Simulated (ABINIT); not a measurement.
Positron calculation of Al$_{2}$Pt (part 1 of 2)

System: Al$_{2}$Pt (Fm-3m, 3 atoms in the cell).
Method: Kohn-Sham DFT of a periodic cell, LDA, JTH PAW LDA v2.0, no spin polarisation (ABINIT 10.8.3).

The structure derives from an entry of the Crystallography Open Database.

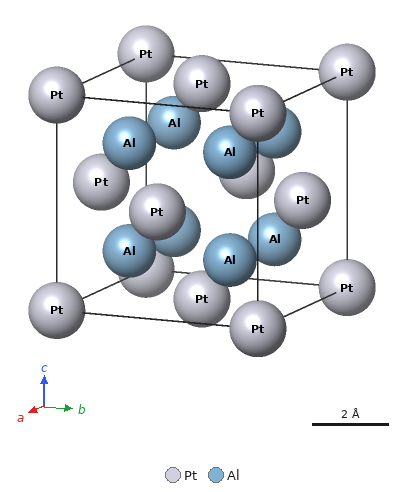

Fig. 1: The input geometry (spheres-only view of the cell 4 times as large as that of the calculation, set on its symmetry axes, seen slightly off an axis). An atom can appear more than once, as a periodic image.

**Input file**
```
# Datasets
ndtset 2

# Pseudopotentials
pp_dirpath "./"
pseudos "Pt.LDA_PW-JTH.xml, Al.LDA_PW-JTH.xml"

# Structure
acell 3*1.0 Angstrom
rprim
     0.0000000000     2.9256894200     2.9256894200
     2.9256894200     0.0000000000     2.9256894200
     2.9256894200     2.9256894200     0.0000000000
ntypat 2
znucl 78 13
natom 3
typat 1 2 2
chkprim 0
chksymtnons 0
tolsym 1.0e-6
xred
            0.0            0.0            0.0
            3/4            3/4            3/4
            1/4            1/4            1/4

# Plane-wave basis
ecut 16.0
pawecutdg 32.0
ecutsm 0.5

# Exchange and correlation
ixc 7

# SCF cycle
nstep 80

# Output
iomode 3
prteig 0
prtebands 0
prtwf 0

# Dataset 1: electrons
kptopt1 1
ngkpt1 6 6 6
nshiftk1 1
shiftk1 0.0 0.0 0.0
nband1 12
occopt1 6
tsmear1 0.00734986
tolvrs1 1.0e-10
prtden1 1

# Dataset 2: positron in the electrons' density
positron2 1
ixcpositron2 31
getden2 1
kptopt2 0
nkpt2 1
kpt2 0.0 0.0 0.0
nband2 1
occopt2 2
occ2 1.0
posocc2 1.0
toldfe2 1.0e-7
nline2 10
nnsclo2 2
optforces2 0
optstress2 0
prtden2 0
```

Machine: 1 thread of Arm Neoverse V2, 112 GiB of memory available, shared host.

Launch command:
```bash
abinit run.abi > log 2>&1
```

**What the program printed**
```
.Version 10.8.3 of ABINIT
 DATASET    1 : space group Fm -3 m (#225); Bravais cF (face-center cubic)
================================================================================
 Values of the parameters that define the memory need for DATASET  1.
     intxc =       0    ionmov =       0      iscf =      17    lmnmax =      18
     lnmax =       6     mgfft =      30  mpssoang =       3    mqgrid =    3001
     natom =       3  nloc_mem =       2    nspden =       1   nspinor =       1
    nsppol =       1      nsym =      48    n1xccc =       1    ntypat =       2
    occopt =       6   xclevel =       1
       mpw =        1044          nfft =       27000          nkpt =          16
 PAW method is used; the additional fine FFT grid is defined by:
   mgfftf=        40    nfftf =     64000
================================================================================
================================================================================

 DATASET    2 : space group Fm -3 m (#225); Bravais cF (face-center cubic)
================================================================================
 Values of the parameters that define the memory need for DATASET  2.
     intxc =       0    ionmov =       0      iscf =      17    lmnmax =      18
     lnmax =       6     mgfft =      30  mpssoang =       3    mqgrid =    3001
     natom =       3  nloc_mem =       2    nspden =       1   nspinor =       1
    nsppol =       1      nsym =      48    n1xccc =       1    ntypat =       2
    occopt =       2   xclevel =       1
       mpw =         519          nfft =       27000          nkpt =           1
 PAW method is used; the additional fine FFT grid is defined by:
   mgfftf=        40    nfftf =     64000
================================================================================
================================================================================

--------------------------------------------------------------------------------
------------- Echo of variables that govern the present computation ------------
--------------------------------------------------------------------------------
 -outvars: echo values of preprocessed input variables --------
            acell      1.8897261259E+00  1.8897261259E+00  1.8897261259E+00 Bohr
              amu      1.95080000E+02  2.69815390E+01
          chkprim           0
      chksymtnons           0
             ecut      1.60000000E+01 Hartree
           ecutsm      5.00000000E-01 Hartree
           getden1          0
           getden2          1
              ixc           7
      ixcpositron1          1
      ixcpositron2         31
           jdtset        1    2
           kptopt1          1
           kptopt2          0
         kptrlatt        6    0    0      0    6    0      0    0    6
          kptrlen1     4.69130141E+01
          kptrlen2     3.00000000E+01
            natom           3
            nband1         12
            nband2          1
           ndtset           2
            ngfft          30      30      30
          ngfftdg          40      40      40
             nkpt1         16
             nkpt2          1
            nline1          4
            nline2         10
           nnsclo1          0
           nnsclo2          2
            nstep          80
             nsym          48
           ntypat           2
           occopt1          6
           occopt2          2
        optforces1          2
        optforces2          0
        optstress1          1
        optstress2          0
        pawecutdg      3.20000000E+01 Hartree
         positron1          0
         positron2          1
           prtden1          1
           prtden2          0
        prtebands           0
           prteig           0
            prtwf           0
            rprim      0.0000000000E+00  2.9256894200E+00  2.9256894200E+00
                       2.9256894200E+00  0.0000000000E+00  2.9256894200E+00
                       2.9256894200E+00  2.9256894200E+00  0.0000000000E+00
           shiftk1     0.00000000E+00  0.00000000E+00  0.00000000E+00
           shiftk2     5.00000000E-01  5.00000000E-01  5.00000000E-01
          spgroup         225
           toldfe1     0.00000000E+00 Hartree
           toldfe2     1.00000000E-07 Hartree
           tolsym      1.00000000E-06
           tolvrs1     1.00000000E-10
           tolvrs2     0.00000000E+00
           tsmear1     7.34986000E-03 Hartree
           tsmear2     1.00000000E-02 Hartree
            typat      1  2  2
           useylm           1
           xangst      0.0000000000E+00  0.0000000000E+00  0.0000000000E+00
                       4.3885341300E+00  4.3885341300E+00  4.3885341300E+00
                       1.4628447100E+00  1.4628447100E+00  1.4628447100E+00
            xcart      0.0000000000E+00  0.0000000000E+00  0.0000000000E+00
                       8.2931275999E+00  8.2931275999E+00  8.2931275999E+00
                       2.7643758666E+00  2.7643758666E+00  2.7643758666E+00
             xred      0.0000000000E+00  0.0000000000E+00  0.0000000000E+00
                       7.5000000000E-01  7.5000000000E-01  7.5000000000E-01
                       2.5000000000E-01  2.5000000000E-01  2.5000000000E-01
            znucl       78.00000   13.00000

================================================================================

 chkinp: Checking input parameters for consistency, jdtset=   1.

 chkinp: Checking input parameters for consistency, jdtset=   2.

================================================================================
== DATASET  1 ==================================================================

--- !DatasetInfo
iteration_state: {dtset: 1, }
dimensions: {natom: 3, nkpt: 16, mband: 12, nsppol: 1, nspinor: 1, nspden: 1, mpw: 1044, }
cutoff_energies: {ecut:  16.0, pawecutdg:  32.0, }
electrons: {nelect:   1.60000000E+01, charge:   0.00000000E+00, occopt:   6.00000000E+00, tsmear:   7.34986000E-03, }
meta: {optdriver: 0, ionmov: 0, optcell: 0, iscf: 17, paral_kgb: 0, }
...

 Exchange-correlation functional for the present dataset will be:
  LDA: Perdew-Wang 92 LSD fit to Ceperley-Alder data - ixc=7
  J.P.Perdew and Y.Wang, PRB 45, 13244 (1992)

 Real(R)+Recip(G) space primitive vectors, cartesian coordinates (Bohr,Bohr^-1):
 R(1)=  0.0000000  5.5287517  5.5287517  G(1)= -0.0904363  0.0904363  0.0904363
 R(2)=  5.5287517  0.0000000  5.5287517  G(2)=  0.0904363 -0.0904363  0.0904363
 R(3)=  5.5287517  5.5287517  0.0000000  G(3)=  0.0904363  0.0904363 -0.0904363
 Unit cell volume ucvol=  3.3799577E+02 bohr^3
 Angles (23,13,12)=  6.00000000E+01  6.00000000E+01  6.00000000E+01 degrees

 Coarse grid specifications (used for wave-functions):

 getcut: wavevector=  0.0000  0.0000  0.0000  ngfft=  30  30  30
         ecut(hartree)=     16.000   => boxcut(ratio)=   2.13322

 Fine grid specifications (used for densities):

 getcut: wavevector=  0.0000  0.0000  0.0000  ngfft=  40  40  40
         ecut(hartree)=     32.000   => boxcut(ratio)=   2.00899

--- Pseudopotential description ------------------------------------------------
- pspini: atom type   1  psp file is ./Pt.LDA_PW-JTH.xml
 Pseudopotential format is: paw10
 basis_size (lnmax)=  6 (lmn_size= 18), orbitals=   0   0   1   1   2   2
 Spheres core radius: rc_sph= 2.51621648
 Shapefunction is SIN type: shapef(r)=[sin(pi*r/rshp)/(pi*r/rshp)]**2
 Radius for shape functions =  2.25451594
 Compensation charge density is not taken into account in XC energy/potential

- pspini: atom type   2  psp file is ./Al.LDA_PW-JTH.xml
 Pseudopotential format is: paw10
 basis_size (lnmax)=  4 (lmn_size=  8), orbitals=   0   0   1   1
 Spheres core radius: rc_sph= 1.90363307
 Shapefunction is SIN type: shapef(r)=[sin(pi*r/rshp)/(pi*r/rshp)]**2
 Radius for shape functions =  1.60786206
 Compensation charge density is not taken into account in XC energy/potential

   3.43748645E+02                                ecore*ucvol(ha*bohr**3)
--------------------------------------------------------------------------------

================================================================================

--- !BeginCycle
iteration_state: {dtset: 1, }
solver: {iscf: 17, nstep: 80, nline: 4, wfoptalg: 10, }
tolerances: {tolvrs: 1.00E-10, }
...

     iter   Etot(hartree)      deltaE(h)  residm     nres2
 ETOT  1  -31.493066360390    -3.149E+01 5.516E-02 1.054E+01
 ETOT  2  -31.619809749643    -1.267E-01 8.061E-03 8.026E+00
 ETOT  3  -31.542453131975     7.736E-02 3.639E-03 2.849E-01
 ETOT  4  -31.552223260841    -9.770E-03 1.493E-03 3.123E-01
 ETOT  5  -31.552370723750    -1.475E-04 1.682E-03 2.182E-01
 ETOT  6  -31.551570759878     8.000E-04 3.732E-04 4.546E-02
 ETOT  7  -31.551488283225     8.248E-05 6.580E-04 2.488E-03
 ETOT  8  -31.551587762463    -9.948E-05 1.261E-04 8.095E-03
 ETOT  9  -31.551555554399     3.221E-05 2.276E-04 3.747E-04
 ETOT 10  -31.551558240702    -2.686E-06 8.589E-05 2.979E-06
 ETOT 11  -31.551559057869    -8.172E-07 1.372E-04 7.553E-05
 ETOT 12  -31.551558735798     3.221E-07 1.081E-04 1.507E-06
 ETOT 13  -31.551558783809    -4.801E-08 9.233E-05 2.067E-07
 ETOT 14  -31.551558784639    -8.305E-10 1.299E-04 2.628E-07
 ETOT 15  -31.551558784066     5.734E-10 9.618E-05 6.917E-08
 ETOT 16  -31.551558783956     1.093E-10 1.423E-04 1.752E-08
 ETOT 17  -31.551558783942     1.448E-11 9.922E-05 5.363E-09
 ETOT 18  -31.551558783923     1.888E-11 1.415E-04 1.816E-11

 At SCF step   18       nres2   =  1.82E-11 < tolvrs=  1.00E-10 =>converged.

 Cartesian components of stress tensor (hartree/bohr^3)
  sigma(1 1)=  9.12207201E-07  sigma(3 2)=  0.00000000E+00
  sigma(2 2)=  9.12207201E-07  sigma(3 1)=  0.00000000E+00
  sigma(3 3)=  9.12207201E-07  sigma(2 1)=  0.00000000E+00

--- !ResultsGS
iteration_state: {dtset: 1, }
comment   : Summary of ground state results
lattice_vectors:
- [  0.0000000,   5.5287517,   5.5287517, ]
- [  5.5287517,   0.0000000,   5.5287517, ]
- [  5.5287517,   5.5287517,   0.0000000, ]
lattice_lengths: [   7.81884,    7.81884,    7.81884, ]
lattice_angles: [ 60.000,  60.000,  60.000, ] # degrees, (23, 13, 12)
lattice_volume:   3.3799577E+02
convergence: {deltae:  1.888E-11, res2:  1.816E-11, residm:  1.415E-04, diffor: null, }
etotal    :  -3.15515588E+01
entropy   :   0.00000000E+00
fermie    :   3.02745068E-01
cartesian_stress_tensor: # hartree/bohr^3
- [  9.12207201E-07,   0.00000000E+00,   0.00000000E+00, ]
- [  0.00000000E+00,   9.12207201E-07,   0.00000000E+00, ]
- [  0.00000000E+00,   0.00000000E+00,   9.12207201E-07, ]
pressure_GPa:  -2.6838E-02
xred      :
- [  0.0000E+00,   0.0000E+00,   0.0000E+00, Pt]
- [  7.5000E-01,   7.5000E-01,   7.5000E-01, Al]
- [  2.5000E-01,   2.5000E-01,   2.5000E-01, Al]
cartesian_forces: # hartree/bohr
- [ -3.17074146E-32,   3.17074146E-32,  -3.17074146E-32, ]
- [  6.34148292E-32,  -6.34148292E-32,   6.34148292E-32, ]
- [ -3.17074146E-32,   3.17074146E-32,  -3.17074146E-32, ]
force_length_stats: {min:   5.49188530E-32, max:   1.09837706E-31, mean:   7.32251374E-32, }
...

 Integrated electronic density in atomic spheres:
 ------------------------------------------------
 Atom  Sphere_radius  Integrated_density
    1        2.51622          8.92488952
    2        1.90363          0.77344737
    3        1.90363          0.77344737

================================================================================

 ----iterations are completed or convergence reached----
```
